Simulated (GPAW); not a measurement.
# Core-hole calculation of the O K edge in SrHfO3 (Pm-3m), part 3 of 3

Aim: the near-edge shape at the O K edge of SrHfO3 (Pm-3m), and what the core hole does to it.

GPAW 26.7.0; X-ray absorption from dipole matrix elements to empty bands, plane-wave PAW LDA.

So far. Step 5 (Spectrum with FCH, O atom 3): The hole costs E(hole) − E(ground) = 525.98 eV, and the lowest empty level of the hole cell on the spectrum's mesh lies at 9.24 eV, which puts the zero at 535.23 eV. One term is added: -8.83 eV, since the hole is spin-paired here and a spin-polarised one costs that much less in the free atom (computed apart). The photon energy is then 526.39 eV.

## (8) Spectrum with FCH, O atom 3

This attempt departs from the first core-hole run: cutoff (eV) to 160.

Contents of xas.py:

```python
import numpy as np
from ase import Atoms
from ase.parallel import parprint, paropen
from gpaw import GPAW, PW, FermiDirac, Mixer, MixerDif, setup_paths
from gpaw.test import gen
setup_paths.insert(0, '.')
gen('O', name='fch1s', xcname='LDA', corehole=(1, 0, 1), write_xml=True)
from gpaw.mpi import world
world.barrier()

atoms = Atoms('Hf4Sr4O12',
    cell=[[4.1138, 4.1138, 4.1138],
     [-4.1138, 4.1138, -4.1138],
     [-4.1138, -4.1138, 4.1138]],
    scaled_positions=[[0, 0, 0],
     [0, 0.5, 0.5],
     [0.5, 0, 0.5],
     [0.5, 0.5, 0],
     [0.5, 0, 0],
     [0.5, 0.5, 0.5],
     [0, 0, 0.5],
     [0, 0.5, 0],
     [0.25, 0, 0.25],
     [0.25, 0.5, 0.75],
     [0.75, 0, 0.75],
     [0.75, 0.5, 0.25],
     [0.25, 0.25, 0],
     [0.25, 0.75, 0.5],
     [0.75, 0.25, 0.5],
     [0.75, 0.75, 0],
     [0, 0.75, 0.75],
     [0, 0.25, 0.25],
     [0.5, 0.75, 0.25],
     [0.5, 0.25, 0.75]],
    pbc=True)
atoms.calc = calc = GPAW(legacy_gpaw=True, mode=PW(160), xc='LDA', setups={8: 'fch1s'},
    kpts={'size': (3, 3, 3), 'gamma': True}, occupations=FermiDirac(0.02),
    charge=0, mixer=Mixer(0.1, 5, 50), maxiter=150,
    convergence={'density': 0.0001}, txt='scf.txt')
energy = atoms.get_potential_energy() + calc.get_reference_energy()
ef = calc.get_fermi_level()
out = dict(energy=energy, fermi=ef, forces=atoms.get_forces().tolist())
parprint(f'all-electron energy {energy:.4f} eV, Fermi level {ef:.4f} eV')
ev = np.array([[calc.get_eigenvalues(k, s) for k in range(len(calc.get_ibz_k_points()))] for s in range(calc.get_number_of_spins())])
out['homo'], out['lumo'], out['counts'] = ev[ev < ef].max(), ev[ev > ef].min(), sorted(set((ev < ef).sum((0, 2)).tolist()))
out['filled'] = (ev[:, 0] < ef).sum(1).tolist()

from ase.units import Ha
from gpaw.xas import dipole_matrix_elements
nb = int(calc.get_number_of_electrons() / 2) + 188
top, nb = nb, nb + 8 + nb // 12
nscf = calc.fixed_density(kpts={'size': (3, 3, 3), 'gamma': True}, nbands=nb,
    convergence={'bands': top, 'eigenstates': 1e-5}, maxiter=60, txt='nscf.txt')
cell = atoms.cell.array
ops = [cell.T @ U.T @ np.linalg.inv(cell.T) for U in nscf.wfs.kd.symmetry.op_scc]
filled = [80]  # bands filled in the ground state, by spin
E = np.arange(-6, 34, 0.1)
fwhm = np.interp(E, [4, 25], [0.9, 3.5])
Y, X, zero, highest = 0, 0, 1e9, 1e9
for spin in range(nscf.get_number_of_spins()):
    wfs = nscf.wfs
    A = dipole_matrix_elements(wfs.setups[8])
    eps = np.zeros((wfs.kd.nibzkpts, nb))
    d = np.zeros((3, A.shape[1], wfs.kd.nibzkpts, nb), complex)
    for kpt in wfs.kpt_u:
        if kpt.s == spin and 8 in kpt.P_ani:
            eps[kpt.k] = kpt.eps_n * Ha
            d[:, :, kpt.k] = (kpt.weight * wfs.nspins / 2) ** 0.5 * np.inner(A, kpt.P_ani[8])
    world.sum(eps)
    world.sum(d)
    T = np.einsum('amkn,bmkn->abkn', d, d.conj()).real
    T = sum(np.einsum('ai,ijkn,bj->abkn', R, T, R) for R in ops) / len(ops)
    empty = np.ones_like(eps, bool) & (np.arange(nb) >= filled[spin])
    zero, highest = min(zero, eps[empty].min()), min(highest, eps[:, top - 1].min())
    lines = [(eps, T, empty)] if spin == 0 else lines + [(eps, T, empty)]
for eps, T, empty in lines:
    f = np.einsum('aakn->akn', T).reshape(3, -1)
    x = eps.ravel() - zero
    w = np.interp(x, E, fwhm) / 2.35482
    g = np.exp(-0.5 * ((E[:, None] - x) / w) ** 2) / (w * (2 * np.pi) ** 0.5)
    Y = Y + (f * empty.ravel()) @ g.T
    X = X + (f * ~empty.ravel()) @ g.T
out.update(E=E.round(2).tolist(), xas=Y.tolist(), xes=X.tolist(), zero=zero, valid=highest - zero, nk=len(eps), nb=nb)
for i in range(0, len(E), 10):
    parprint(f'{E[i]:7.2f}', *(f'{v:10.3e}' for v in Y[:, i]))
import json
with paropen('out.json', 'w') as f:
    json.dump(out, f)
```

Command:

```sh
$ OMP_NUM_THREADS=1 mpirun -n 4 gpaw python xas.py
```

Numbers of over 12 decimals in the logs are rounded to 6 here.

What it wrote:

```text
Input parameters:
  convergence: {density: 0.0001}
  kpts: {gamma: True,
         size: (3, 3, 3)}
  maxiter: 150
  mixer: {backend: pulay,
          beta: 0.1,
          method: separate,
          nmaxold: 5,
          weight: 50}
  mode: {ecut: 160.0,
         name: pw}
  occupations: {fixmagmom: False,
                name: fermi-dirac,
                width: 0.02}
  setups: {8: fch1s}

Initialize ...

[...]
*p    :    -0.067100
*d    :     0.000000
--------------------------------

Diagonalizing with gridspacing h=0.050

state   all-electron     PAW
-------------------------------
2s:      -1.594915    -1.596334
2p:      -1.067100    -1.073375
*d:                   -0.060686
*f:                   -0.013559
-------------------------------
all-electron energy -2007680.4158 eV, Fermi level 8.5871 eV
[...]
32.00  2.651e-05  2.651e-05  2.714e-05
  33.00  2.303e-05  2.303e-05  2.846e-05
[key lines of the parts left out:]
Converged after 19 iterations.
Dipole moment: (0.000000, 0.000000, -0.431845) |e|*Ang
Free energy:   +256.068546
Fermi level: 8.58712
```

Run time: 62 s. Hardware: 4 MPI ranks of Arm Neoverse V1, shared host; peak memory 0.24 GiB; 4.1 min of CPU time.

The run finished. A setting was moved off its sound value on purpose, so it serves as a test and not as the result.

The fault put into the input: the cutoff is far too low.

This run also has another mesh (3×3×3 against 4×4×4), so part of the 68 % r.m.s. difference comes from the mesh. The highest intensity below 16 eV goes from 2.0 eV (3.02) to 3.3 eV (2.32).

```tsv
E (eV)	first run	this run
-2.0	0.00	0.00
-0.5	0.00	0.00
1.0	0.81	0.06
2.5	2.05	0.86
4.0	1.33	1.75
5.5	0.98	1.46
7.0	1.11	0.98
8.5	1.96	0.72
10.0	0.95	1.42
11.5	0.57	1.82
13.0	0.32	0.94
14.5	0.64	0.56
16.0	1.00	0.57
17.5	0.76	0.85
19.0	0.53	0.91
20.5	0.42	0.61
22.0	0.40	0.43
23.5	0.52	0.39
25.0	0.70	0.46
26.5	0.89	0.58
28.0	1.05	0.69
29.5	1.13	0.84
31.0	1.06	0.98
```

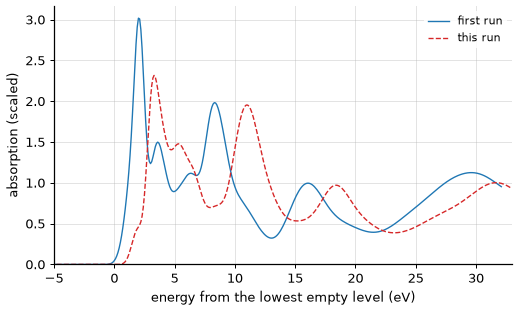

This run beside the first core-hole run.

## (9) With and without the hole

Both curves are counted from their own zero, so only the shift of weight within the empty states shows.

```tsv
E (eV)	no hole	FCH
-2.0	0.00	0.00
-1.0	0.00	0.00
0.0	0.02	0.05
1.0	0.28	0.81
2.0	1.17	3.02
3.0	1.89	1.24
4.0	2.17	1.33
5.0	1.55	0.89
6.0	0.71	1.08
7.0	0.76	1.11
8.0	0.83	1.88
9.0	1.44	1.65
10.0	1.82	0.95
11.0	1.53	0.69
12.0	0.87	0.45
13.0	0.57	0.32
14.0	0.49	0.47
15.0	0.63	0.81
16.0	0.84	1.00
17.0	0.85	0.88
18.0	0.72	0.66
19.0	0.59	0.53
20.0	0.48	0.45
21.0	0.39	0.40
22.0	0.33	0.40
23.0	0.34	0.47
24.0	0.40	0.58
25.0	0.48	0.70
26.0	0.58	0.82
27.0	0.68	0.95
28.0	0.77	1.05
29.0	0.84	1.11
30.0	0.88	1.12
31.0	0.87	1.06
32.0	0.83	0.96
```

With each curve scaled to its own mean, the area from −2 to 6 eV with the hole is 7.7 against 7.4, and the centre of weight from −1 to 20 eV moves by -0.6 eV (first and strongest maxima below 20 eV: 2.8 eV (1.93), 4.3 eV (2.36) and 10.1 eV (1.83) without the hole, 2.0 eV (3.02), 3.6 eV (1.50) and 8.3 eV (1.98) with it); the shape changes all the same, by 53 % r.m.s.

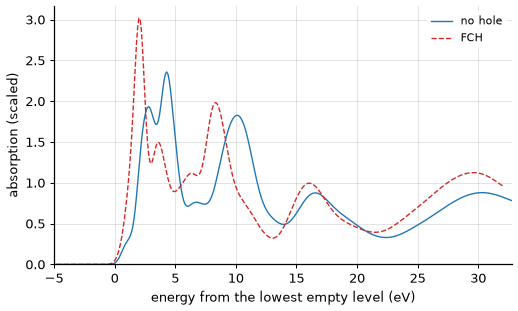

The O K edge with and without the core hole, each from its own zero; the highest intensity below 16 eV lies at 2.0 eV with the hole.

## (10) Results

| Quantity | Value |
| --- | --- |
| absorber and edge | O K, atom 3 of the ground-state input (counted from 1) |
| surroundings | 2 Hf at 2.06 Å (linear, site symmetry 4/mmm) |
| highest intensity below 16 eV | 2.0 eV above the zero, height 3.02 |
| photon energy of the zero, with the added terms | 526.4 eV (raw 535.2 eV; LDA puts this hole about 4 eV below PBE, itself good to a few eV) |

What this shows: The O K edge of atom 3, with 2 Hf at 2.06 Å (linear, site symmetry 4/mmm), has its highest intensity of the first 16 eV at 2.0 eV above the zero, near 528 eV in photon energy (LDA puts this hole about 4 eV below PBE, itself good to a few eV), 3.0 times the mean level of the first 20 eV (Gaussian full width 0.9 eV up to 4 eV, rising linearly to 3.5 eV at 25 eV). With each curve scaled to its own mean, the area from −2 to 6 eV with the hole is 7.7 against 7.4, and the centre of weight from −1 to 20 eV moves by -0.6 eV (first and strongest maxima below 20 eV: 2.8 eV (1.93), 4.3 eV (2.36) and 10.1 eV (1.83) without the hole, 2.0 eV (3.02), 3.6 eV (1.50) and 8.3 eV (1.98) with it); the shape changes all the same, by 53 % r.m.s. The neutral-cell energy lies +0.5 eV from the charged-cell zero, a gap made of the charged-cell error and of where the added electron settles. The mesh is coarse (0.27 Å⁻¹ between points), so small maxima may be mesh ripples. Lifetime broadening is put in by hand, and intensities beyond about 20 eV depend on it and on the partial waves; weight that the partial waves miss at high energy is lost. The structure is a published determination, not relaxed.

[Banner, clock and machine lines of the logs are left out without a mark of their own.]

[Logs are printed without paths, hosts, clocks, repeated set-up lines and the standing remarks that a program may print on its own settings, such as how far it seeks lower states.]

[Hosts, paths, dates, database ids (printed as entryN), source tags and the programs' standing remarks are cut or masked in the printed files.]

[Lists of maxima count a maximum above −3 eV only where it reaches 4 % of the highest in the window and stands out from its surroundings by 2 % of it (1.5 % where it reaches 55 %); shoulders and weaker maxima are passed over, and of the rest the first, up to two pre-edge ones and the few strongest are named.]
